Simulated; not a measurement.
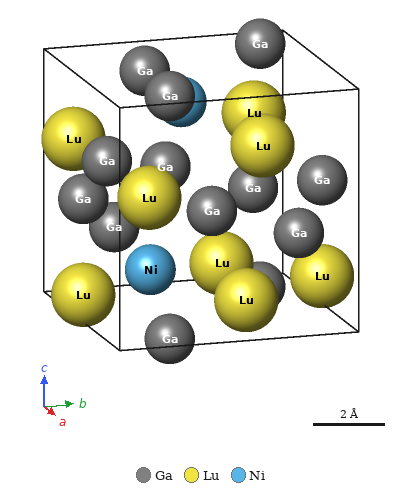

The input geometry (spheres-only view of the cell of the calculation, seen slightly off an axis). An atom can appear more than once, as a periodic image.

**Molecular dynamics of Lu3Ga5Ni (part 1 of 6)**

The run: molecular dynamics of Lu3Ga5Ni (disordered cell, 18 atoms in the cell). Method and program: DFT PBE, scalar-relativistic, plane waves, PAW, no spin polarisation.

The structure derives from a Materials Project entry. It belongs to a series of runs on one base structure; here: quench, thermostat set-point from 2760 to 300 K.

**The input**
```yaml
crystal:
  lattice:
    - [7.1070916266, 0.0, 0.0]
    - [0.0, 7.1070916266, 0.0]
    - [0.0, 0.0, 7.1070916266]
  atoms:
    - { symbol: Ga, position: [0.4270372212, 0.0294603581, 0.4833765006] }
    - { symbol: Ga, position: [0.1683220406, 0.2408044556, 0.2885308717] }
    - { symbol: Ga, position: [0.3770831847, 0.3889637452, 0.5769968552] }
    - { symbol: Ga, position: [0.810853946, 0.4457519289, 0.4948221856] }
    - { symbol: Ga, position: [0.7455790261, 0.8307328906, 0.3587733171] }
    - { symbol: Ga, position: [0.8389970871, 0.2604044298, 0.9892449468] }
    - { symbol: Ga, position: [0.1736355036, 0.8202633416, 0.4069211586] }
    - { symbol: Ga, position: [0.0831784241, 0.8792918782, 0.9735518345] }
    - { symbol: Ga, position: [0.6773458578, 0.0481159327, 0.6984490705] }
    - { symbol: Ga, position: [0.2221180421, 0.3515932647, 0.9364705023] }
    - { symbol: Lu, position: [0.7976347221, 0.6617516836, 0.744494044] }
    - { symbol: Lu, position: [0.3660721971, 0.7623394006, 0.7679770758] }
    - { symbol: Lu, position: [0.0301900309, 0.1142254408, 0.6280017253] }
    - { symbol: Lu, position: [0.4641597072, 0.5960992168, 0.1840274415] }
    - { symbol: Lu, position: [0.9441441099, 0.5472317533, 0.1522904652] }
    - { symbol: Lu, position: [0.4806508943, 0.0120538902, 0.1028804353] }
    - { symbol: Ni, position: [0.7575774999, 0.2048909695, 0.2587167894] }
    - { symbol: Ni, position: [0.5622026641, 0.3960528485, 0.8878875793] }
basis:
  ecutwfc: 420
kpoints:
  mp_grid: { grid: [1, 1, 1] }
hamiltonian:
  xc: pbe
scf:
  occupations: { method: gaussian, width: 0.1 }
  convergence: { dr2_threshold: 1.0e-06 }
output:
  forces: true
  stress: true
  eigenvalues: true
md:
  timestep: 3.0
  n_steps: 240
  ensemble: nvt_langevin
  friction: 0.04
  temperature: 2760
  initial_velocities: maxwell_boltzmann
  seed: 568464
  temperature_schedule: [{ n_steps: 240, end_temperature: 300 }]
```

Hardware: 8 threads of Arm Neoverse V2, 24 GiB of memory available, shared host.

Launch command:
```bash
dft run input.yaml --threads 8 --pin off --max-ram 14336MiB --backend cpu --events-out ev --progress --plain --runs-dir out
```

**What the program printed**
```
Warning: md: disabling space-group detection — thermal motion breaks the input geometry's symmetry, so no spatial operation reduces the k-mesh or symmetrises the density; time reversal is kept, so that k and −k are solved as one point where they differ and the mesh holds both, and exact exchange and, on two spinor components, a DFT+U term hold to it where the run has them: on two components no moment then forms, and a state that bears one, which a typed moment (crystal.atoms[].spin; refused beside efield: under a hybrid functional) reaches, can lie lower, under hf by electronvolts; crystal.symmetry.detect: false (a key that needs symmetry detection or time reversal refuses this as the deck is read) with time_reversal: false beside it drops time reversal too
Warning: scf.convergence.dr2_threshold = 1e-6 eV is looser than this run's default, which is 1e-7 eV or tighter. The error in the forces grows as the threshold's square root, so leave the key out unless less accurate forces are enough
Warning: output.stress: scf.convergence.dr2_threshold = 1e-6 eV is looser than the 1.8e-9 eV advised for a printed stress (1e-10 eV for each atom of the cell: 18). What an SCF threshold leaves in a stress goes as its square root, and in the free energy as the threshold itself, and one threshold admits the most on a small cell: of the crystals measured, under no hybrid functional and no lock of the moments, on runs that ended without the residual-converged pass, on stresses that held no estimate of that error, the worst erred by over 100 MPa in a component at 1e-7 eV an atom and by under 5 at 1e-10. Set scf.convergence.dr2_threshold to 1.8e-9 eV or tighter. The threshold is an SCF's pass mark: one that does not reach it within its budget of iterations ends unconverged, or closes short of it on a stop that the run arms, and scf.convergence.dr2_threshold's page says what that costs each kind of run
Engine: dft, aarch64-unknown-linux-gnu
Pseudopotentials: kind: paw
Pseudopotential: Ga, paw, valence charge 13, recommended cutoff 420 eV (normal), Ga.paw
Pseudopotential: Lu, paw, valence charge 25, recommended cutoff 420 eV (normal), Lu.paw
Pseudopotential: Ni, paw, valence charge 18, recommended cutoff 420 eV (normal), Ni.paw
Functional definition: PBE
  parameter kappa = 0.804
  parameter beta = 0.06672455060314922
  exchange = pbe_x(kappa = kappa, mu = beta*pi^2/3)
  correlation = pbe_c(beta = beta)
Crystal: 18 atoms, lattice volume = 358.985 Å³
Basis set: ecut = 420 eV, 7075 PW (Γ), exchange–correlation on 96×96×96 points (8 copies of the dense FFT grid, shifted against one another)
Bands: 190, of which v1, the nominal top of the filled ones, is band 158 counted from 1 (157 counted from 0)
Symmetry: 1 space group operations
k-points: 1
Non-local potential: Ga, projectors of the file, l = 0: 2, l = 1: 2, l = 2: 3, l = 3: 1
Non-local potential: Lu, projectors of the file, l = 0: 3, l = 1: 2, l = 2: 2, l = 3: 3
Non-local potential: Ni, projectors of the file, l = 0: 3, l = 1: 2, l = 2: 3, l = 3: 1
PAW form: soft (Blöchl's): semilocal exchange-correlation on the pseudo side does not see the compensation charge
PAW one-centre angular grid: Ga, 590 points (default); XC on 64 Gauss nodes
PAW one-centre angular grid: Lu, 590 points (default); XC on 64 Gauss nodes
PAW one-centre angular grid: Ni, 590 points (default); XC on 64 Gauss nodes
Initial density: superposition of atomic densities (neutral atoms: chi_scale 0, normalization atom), corrected by the library's trained network
Initial wavefunctions: pseudopotential atomic-orbital guess
Functional: x = pbe(κ = 0.804, μ = 0.2195149727645171), c = pbe(β = 0.06672455060314922)
SCF iter   1: F=—  HF=-137909.211314 eV  |F-HF|=—  |Δ(HF+E_count)|=         —  Δρ=1.33e-2  dr2=1.42e0  ethr=1.77e-3  ⟨swp⟩=7.0  Hψ=858  notcnv=0
preconditioner: auto → Resta (q_TF=auto, 2.671 Å⁻¹)  ε∞=6.9  [insulator: Δε(μ)=0.154 eV  Ē_g=13.689 eV  σ=0.100 eV  W_gap=0.72  n_scr=122 (ndim 8)  ℏωp=33.3 eV  f_vac=0.001  D(μ)=12.45/eV (n_scr^D=92)  ε∞_Penn≈6.9]
SCF iter   2: F=—  HF=-137909.022598 eV  |F-HF|=—  |Δ(HF+E_count)|=   1.89e-1  Δρ=6.93e-3  dr2=3.97e-1  ethr=4.49e-4  ⟨swp⟩=2.0  Hψ=384  notcnv=0  defer=25
SCF iter   3: F=—  HF=-137908.949968 eV  |F-HF|=—  |Δ(HF+E_count)|=   7.26e-2  Δρ=1.58e-3  dr2=1.18e-2  ethr=1.26e-4  ⟨swp⟩=2.0  Hψ=247  notcnv=0  defer=25
SCF iter   4: F=—  HF=-137908.952094 eV  |F-HF|=—  |Δ(HF+E_count)|=   2.13e-3  Δρ=1.33e-3  dr2=5.44e-3  ethr=3.73e-6  ⟨swp⟩=3.0  Hψ=367  notcnv=0  defer=25
SCF iter   5: F=—  HF=-137908.947576 eV  |F-HF|=—  |Δ(HF+E_count)|=   4.52e-3  Δρ=5.33e-4  dr2=9.30e-4  ethr=1.72e-6  ⟨swp⟩=3.0  Hψ=493  notcnv=0  defer=25
SCF iter   6: F=—  HF=-137908.947019 eV  |F-HF|=—  |Δ(HF+E_count)|=   5.56e-4  Δρ=1.82e-4  dr2=1.31e-4  ethr=2.94e-7  ⟨swp⟩=3.0  Hψ=441  notcnv=0  defer=25
SCF iter   7: F=—  HF=-137908.947012 eV  |F-HF|=—  |Δ(HF+E_count)|=   6.71e-6  Δρ=8.52e-5  dr2=2.36e-5  ethr=4.14e-8  ⟨swp⟩=2.0  Hψ=292  notcnv=0  defer=25
SCF iter   8: F=—  HF=-137908.947006 eV  |F-HF|=—  |Δ(HF+E_count)|=   6.45e-6  Δρ=4.14e-5  dr2=5.86e-6  ethr=7.45e-9  ⟨swp⟩=3.0  Hψ=413  notcnv=0  defer=25
SCF iter   9: F=—  HF=-137908.947006 eV  |F-HF|=—  |Δ(HF+E_count)|=   4.31e-7  Δρ=2.10e-5  dr2=1.54e-6  ethr=1.86e-9  ⟨swp⟩=3.0  Hψ=358  notcnv=0  defer=25
SCF iter  10: F=-137908.947004 eV  HF=-137908.947005 eV  |F-HF|=1.74e-7  |Δ(HF+E_count)|=   9.25e-7  Δρ=9.99e-6  dr2=3.62e-7  ethr=3.16e-10  ⟨swp⟩=15.0  Hψ=1485  notcnv=0
SCF 1 converged in 10 iterations: F = -137908.947004 eV  dr2 = 3.62e-7
  greatest PAW one-centre occupation: 1.001 electrons in one spin orbital (limit 2), on the Ni atom at site 16 (counted from 0), in its partial waves of l = 1
md step     0: t =     0.00 fs  T =  2606.7 K (target 2760.0 K)  F+E_penalty+E_count = -137908.94700446 eV  E_kin = 6.064879 eV  P_inst = 8.5660 GPa  (10 SCF iters)
Initial density: handed on by an earlier stage of this run
Initial wavefunctions: those handed on with the density
iter 1 solved again at ethr=1.08e-5 eV; its pass at ethr=3.10e-3 eV (dr2=3.41e-2 eV) is discarded
SCF iter   1: F=—  HF=-137908.998106 eV  |F-HF|=—  |Δ(HF+E_count)|=         —  Δρ=2.70e-3  dr2=3.56e-2  ethr=1.08e-5  ⟨swp⟩=6.0  Hψ=999  notcnv=0
preconditioner: auto → Kerker (q_TF=auto, 2.671 Å⁻¹)  [metal: Δε(μ)=0.067 eV  Ē_g=13.691 eV  σ=0.100 eV  W_gap=0.36  n_scr=122 (ndim 8)  ℏωp=33.3 eV  f_vac=0.001  D(μ)=20.20/eV (n_scr^D=202)]
SCF iter   2: F=—  HF=-137908.993370 eV  |F-HF|=—  |Δ(HF+E_count)|=   4.74e-3  Δρ=1.46e-3  dr2=1.38e-2  ethr=1.08e-5  ⟨swp⟩=1.0  Hψ=190  notcnv=0
SCF iter   3: F=—  HF=-137908.991229 eV  |F-HF|=—  |Δ(HF+E_count)|=   2.14e-3  Δρ=5.95e-4  dr2=9.97e-4  ethr=4.37e-6  ⟨swp⟩=2.0  Hψ=348  notcnv=0
SCF iter   4: F=—  HF=-137908.991229 eV  |F-HF|=—  |Δ(HF+E_count)|=   6.04e-7  Δρ=2.91e-4  dr2=3.53e-4  ethr=3.15e-7  ⟨swp⟩=3.0  Hψ=452  notcnv=0
SCF iter   5: F=—  HF=-137908.991028 eV  |F-HF|=—  |Δ(HF+E_count)|=   2.01e-4  Δρ=1.81e-4  dr2=1.53e-4  ethr=1.12e-7  ⟨swp⟩=3.0  Hψ=458  notcnv=0
SCF iter   6: F=—  HF=-137908.990957 eV  |F-HF|=—  |Δ(HF+E_count)|=   7.13e-5  Δρ=8.20e-5  dr2=3.81e-5  ethr=4.85e-8  ⟨swp⟩=3.0  Hψ=353  notcnv=0
SCF iter   7: F=—  HF=-137908.990954 eV  |F-HF|=—  |Δ(HF+E_count)|=   3.41e-6  Δρ=3.43e-5  dr2=5.02e-6  ethr=1.20e-8  ⟨swp⟩=2.0  Hψ=349  notcnv=0
SCF iter   8: F=—  HF=-137908.990952 eV  |F-HF|=—  |Δ(HF+E_count)|=   1.82e-6  Δρ=1.44e-5  dr2=1.31e-6  ethr=1.59e-9  ⟨swp⟩=2.0  Hψ=337  notcnv=0
SCF iter   9: F=-137908.990951 eV  HF=-137908.990952 eV  |F-HF|=7.13e-7  |Δ(HF+E_count)|=   5.68e-8  Δρ=8.86e-6  dr2=4.78e-7  ethr=3.16e-10  ⟨swp⟩=11.0  Hψ=1227  notcnv=0
SCF 2 converged in 9 iterations: F = -137908.990951 eV  dr2 = 4.78e-7
[... from here on the iterations of each SCF are left out, up to the last one ...]
md step     1: t =     3.00 fs  T =  2519.0 K (target 2754.9 K)  F+E_penalty+E_count = -137908.99095114 eV  E_kin = 5.860945 eV  P_inst = 8.4453 GPa  (9 SCF iters)
[... from here on the SCF iterations and repeated set-up lines of each step are left out, up to the last step ...]
SCF 3 converged in 9 iterations: F = -137909.057213 eV  dr2 = 6.17e-7
md step     2: t =     6.00 fs  T =  2890.2 K (target 2744.6 K)  F+E_penalty+E_count = -137909.05721315 eV  E_kin = 6.724634 eV  P_inst = 8.6627 GPa  (9 SCF iters)
SCF 4 converged in 9 iterations: F = -137909.204301 eV  dr2 = 4.76e-7
md step     3: t =     9.00 fs  T =  3405.4 K (target 2734.4 K)  F+E_penalty+E_count = -137909.20430092 eV  E_kin = 7.923173 eV  P_inst = 8.9537 GPa  (9 SCF iters)
SCF 5 converged in 9 iterations: F = -137909.345254 eV  dr2 = 6.30e-7
md step     4: t =    12.00 fs  T =  3092.4 K (target 2724.1 K)  F+E_penalty+E_count = -137909.34525436 eV  E_kin = 7.194966 eV  P_inst = 8.7396 GPa  (9 SCF iters)
SCF 6 converged in 8 iterations: F = -137909.466023 eV  dr2 = 1.92e-7
md step     5: t =    15.00 fs  T =  3200.8 K (target 2713.9 K)  F+E_penalty+E_count = -137909.46602273 eV  E_kin = 7.447122 eV  P_inst = 8.8267 GPa  (8 SCF iters)
SCF 7 converged in 8 iterations: F = -137909.531455 eV  dr2 = 3.16e-7
md step     6: t =    18.00 fs  T =  2667.2 K (target 2703.6 K)  F+E_penalty+E_count = -137909.53145526 eV  E_kin = 6.205692 eV  P_inst = 8.4944 GPa  (8 SCF iters)
SCF 8 converged in 8 iterations: F = -137909.525526 eV  dr2 = 4.17e-7
md step     7: t =    21.00 fs  T =  2797.1 K (target 2693.4 K)  F+E_penalty+E_count = -137909.52552586 eV  E_kin = 6.507939 eV  P_inst = 8.7156 GPa  (8 SCF iters)
SCF 9 converged in 7 iterations: F = -137909.422700 eV  dr2 = 5.56e-7
md step     8: t =    24.00 fs  T =  2846.9 K (target 2683.1 K)  F+E_penalty+E_count = -137909.42270009 eV  E_kin = 6.623925 eV  P_inst = 9.0008 GPa  (7 SCF iters)
SCF 10 converged in 7 iterations: F = -137909.224234 eV  dr2 = 8.17e-7
md step     9: t =    27.00 fs  T =  2992.1 K (target 2672.9 K)  F+E_penalty+E_count = -137909.22423361 eV  E_kin = 6.961681 eV  P_inst = 9.4249 GPa  (7 SCF iters)
SCF 11 converged in 10 iterations: F = -137908.988357 eV  dr2 = 3.96e-7
md step    10: t =    30.00 fs  T =  3101.5 K (target 2662.6 K)  F+E_penalty+E_count = -137908.98835701 eV  E_kin = 7.216204 eV  P_inst = 9.8048 GPa  (10 SCF iters)
SCF 12 converged in 8 iterations: F = -137908.689633 eV  dr2 = 2.10e-7
md step    11: t =    33.00 fs  T =  3438.3 K (target 2652.4 K)  F+E_penalty+E_count = -137908.68963289 eV  E_kin = 7.999869 eV  P_inst = 10.3972 GPa  (8 SCF iters)
SCF 13 converged in 7 iterations: F = -137908.385139 eV  dr2 = 7.38e-7
md step    12: t =    36.00 fs  T =  2575.0 K (target 2642.1 K)  F+E_penalty+E_count = -137908.38513934 eV  E_kin = 5.991213 eV  P_inst = 10.1880 GPa  (7 SCF iters)
SCF 14 converged in 7 iterations: F = -137908.163657 eV  dr2 = 1.10e-7
md step    13: t =    39.00 fs  T =  2741.2 K (target 2631.9 K)  F+E_penalty+E_count = -137908.16365725 eV  E_kin = 6.377827 eV  P_inst = 10.5900 GPa  (7 SCF iters)
SCF 15 converged in 7 iterations: F = -137908.028934 eV  dr2 = 1.69e-7
md step    14: t =    42.00 fs  T =  2174.7 K (target 2621.6 K)  F+E_penalty+E_count = -137908.02893392 eV  E_kin = 5.059743 eV  P_inst = 10.3541 GPa  (7 SCF iters)
SCF 16 converged in 6 iterations: F = -137907.915323 eV  dr2 = 4.38e-7
md step    15: t =    45.00 fs  T =  1900.7 K (target 2611.4 K)  F+E_penalty+E_count = -137907.91532285 eV  E_kin = 4.422387 eV  P_inst = 10.2805 GPa  (6 SCF iters)
SCF 17 converged in 6 iterations: F = -137907.896318 eV  dr2 = 6.23e-7
md step    16: t =    48.00 fs  T =  2045.6 K (target 2601.1 K)  F+E_penalty+E_count = -137907.89631845 eV  E_kin = 4.759404 eV  P_inst = 10.3768 GPa  (6 SCF iters)
SCF 18 converged in 7 iterations: F = -137908.029980 eV  dr2 = 1.33e-7
md step    17: t =    51.00 fs  T =  2102.4 K (target 2590.9 K)  F+E_penalty+E_count = -137908.02998009 eV  E_kin = 4.891568 eV  P_inst = 10.2806 GPa  (7 SCF iters)
SCF 19 converged in 6 iterations: F = -137908.159110 eV  dr2 = 6.04e-7
md step    18: t =    54.00 fs  T =  2381.5 K (target 2580.6 K)  F+E_penalty+E_count = -137908.15911049 eV  E_kin = 5.540977 eV  P_inst = 10.4219 GPa  (6 SCF iters)
SCF 20 converged in 6 iterations: F = -137908.270348 eV  dr2 = 3.65e-7
md step    19: t =    57.00 fs  T =  1925.3 K (target 2570.4 K)  F+E_penalty+E_count = -137908.27034813 eV  E_kin = 4.479556 eV  P_inst = 10.0662 GPa  (6 SCF iters)
SCF 21 converged in 8 iterations: F = -137908.424877 eV  dr2 = 4.28e-7
md step    20: t =    60.00 fs  T =  1884.7 K (target 2560.1 K)  F+E_penalty+E_count = -137908.42487652 eV  E_kin = 4.385154 eV  P_inst = 9.9084 GPa  (8 SCF iters)
SCF 22 converged in 6 iterations: F = -137908.652736 eV  dr2 = 5.52e-7
md step    21: t =    63.00 fs  T =  2338.9 K (target 2549.9 K)  F+E_penalty+E_count = -137908.65273577 eV  E_kin = 5.441889 eV  P_inst = 9.9724 GPa  (6 SCF iters)
SCF 23 converged in 7 iterations: F = -137908.923188 eV  dr2 = 1.44e-7
md step    22: t =    66.00 fs  T =  2964.1 K (target 2539.6 K)  F+E_penalty+E_count = -137908.92318787 eV  E_kin = 6.896570 eV  P_inst = 10.0656 GPa  (7 SCF iters)
SCF 24 converged in 6 iterations: F = -137909.143315 eV  dr2 = 3.39e-7
md step    23: t =    69.00 fs  T =  2687.9 K (target 2529.4 K)  F+E_penalty+E_count = -137909.14331490 eV  E_kin = 6.253789 eV  P_inst = 9.5759 GPa  (6 SCF iters)
SCF 25 converged in 6 iterations: F = -137909.325406 eV  dr2 = 5.74e-7
md step    24: t =    72.00 fs  T =  3449.0 K (target 2519.1 K)  F+E_penalty+E_count = -137909.32540638 eV  E_kin = 8.024816 eV  P_inst = 9.8123 GPa  (6 SCF iters)
SCF 26 converged in 6 iterations: F = -137909.459347 eV  dr2 = 4.90e-7
md step    25: t =    75.00 fs  T =  2987.3 K (target 2508.9 K)  F+E_penalty+E_count = -137909.45934703 eV  E_kin = 6.950437 eV  P_inst = 9.2036 GPa  (6 SCF iters)
SCF 27 converged in 6 iterations: F = -137909.508304 eV  dr2 = 5.59e-7
md step    26: t =    78.00 fs  T =  2557.1 K (target 2498.6 K)  F+E_penalty+E_count = -137909.50830449 eV  E_kin = 5.949638 eV  P_inst = 8.7108 GPa  (6 SCF iters)
SCF 28 converged in 7 iterations: F = -137909.538845 eV  dr2 = 1.66e-7
md step    27: t =    81.00 fs  T =  2984.5 K (target 2488.4 K)  F+E_penalty+E_count = -137909.53884485 eV  E_kin = 6.944035 eV  P_inst = 8.8368 GPa  (7 SCF iters)
SCF 29 converged in 6 iterations: F = -137909.491418 eV  dr2 = 4.32e-7
md step    28: t =    84.00 fs  T =  2519.9 K (target 2478.1 K)  F+E_penalty+E_count = -137909.49141790 eV  E_kin = 5.862954 eV  P_inst = 8.4447 GPa  (6 SCF iters)
SCF 30 converged in 6 iterations: F = -137909.401220 eV  dr2 = 2.25e-7
md step    29: t =    87.00 fs  T =  2690.3 K (target 2467.9 K)  F+E_penalty+E_count = -137909.40122000 eV  E_kin = 6.259533 eV  P_inst = 8.5685 GPa  (6 SCF iters)
SCF 31 converged in 8 iterations: F = -137909.327682 eV  dr2 = 5.85e-7
md step    30: t =    90.00 fs  T =  2290.8 K (target 2457.6 K)  F+E_penalty+E_count = -137909.32768232 eV  E_kin = 5.330021 eV  P_inst = 8.3100 GPa  (8 SCF iters)
SCF 32 converged in 6 iterations: F = -137909.230292 eV  dr2 = 7.45e-7
md step    31: t =    93.00 fs  T =  2460.0 K (target 2447.4 K)  F+E_penalty+E_count = -137909.23029170 eV  E_kin = 5.723584 eV  P_inst = 8.4936 GPa  (6 SCF iters)
SCF 33 converged in 6 iterations: F = -137909.127315 eV  dr2 = 3.67e-7
md step    32: t =    96.00 fs  T =  2222.3 K (target 2437.1 K)  F+E_penalty+E_count = -137909.12731453 eV  E_kin = 5.170617 eV  P_inst = 8.3885 GPa  (6 SCF iters)
SCF 34 converged in 7 iterations: F = -137909.071666 eV  dr2 = 1.49e-7
md step    33: t =    99.00 fs  T =  2324.7 K (target 2426.9 K)  F+E_penalty+E_count = -137909.07166594 eV  E_kin = 5.408863 eV  P_inst = 8.4555 GPa  (7 SCF iters)
SCF 35 converged in 7 iterations: F = -137909.011518 eV  dr2 = 7.07e-7
md step    34: t =   102.00 fs  T =  1706.3 K (target 2416.6 K)  F+E_penalty+E_count = -137909.01151800 eV  E_kin = 3.969930 eV  P_inst = 8.0252 GPa  (7 SCF iters)
SCF 36 converged in 7 iterations: F = -137909.008349 eV  dr2 = 9.79e-7
md step    35: t =   105.00 fs  T =  1637.5 K (target 2406.4 K)  F+E_penalty+E_count = -137909.00834905 eV  E_kin = 3.809879 eV  P_inst = 7.9093 GPa  (7 SCF iters)
SCF 37 converged in 7 iterations: F = -137909.084396 eV  dr2 = 6.64e-7
md step    36: t =   108.00 fs  T =  1916.2 K (target 2396.1 K)  F+E_penalty+E_count = -137909.08439597 eV  E_kin = 4.458301 eV  P_inst = 7.9428 GPa  (7 SCF iters)
SCF 38 converged in 7 iterations: F = -137909.131100 eV  dr2 = 8.71e-7
```

Cost: the PBE dynamics run behind this (18 atoms in its input) needed 5.9 min on 8 threads of Arm Neoverse V2. The machine was shared, so the time is rough. The program was a development build.
